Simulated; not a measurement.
# Heat capacity of SrCl₂ from its phonons

SrCl₂ in the cubic space group Fm3̄m, a = 7.182 Å. The phonons behind the curve were computed with RPBE from displaced atoms in supercells that cover a 4 × 4 × 4 mesh of wavevectors (a plane-wave cutoff of 420 eV and 4 × 4 × 4 k-points for the unit cell), at the computed lattice constants.

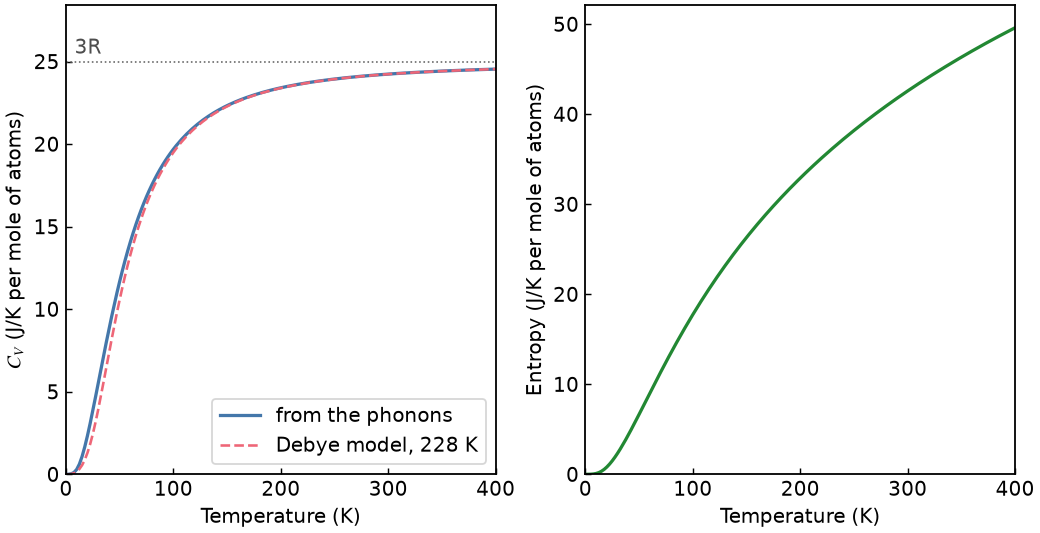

At 300 K the heat capacity is 24.2 J/K per mole of atoms, 97 % of the classical 3R = 24.9. Half of 3R is reached at 53 K and 90 % at 154 K. The highest phonon frequency is 206 cm⁻¹, which corresponds to 297 K: far below that temperature the stiffest modes are hardly excited. The dashed line is a Debye model with 228 K, taken from the second moment of the spectrum. It departs most near 32 K, where it is 1.6 J/K lower than the sum over the computed modes. The vibrational entropy at 300 K is 42.6 J/K per mole of atoms. All of this is harmonic, at constant volume.

Measured cost: 4.5 min on 8 threads of Arm Neoverse N1, shared host (finite-displacement phonons and thermal conductivity, RPBE, SrCl2, 3 atoms in the unit cell, k-mesh 4×4×4, cutoff 420 eV, q-mesh 4×4×4, third-order supercell 2×2×2, dense mesh 15×15×15).
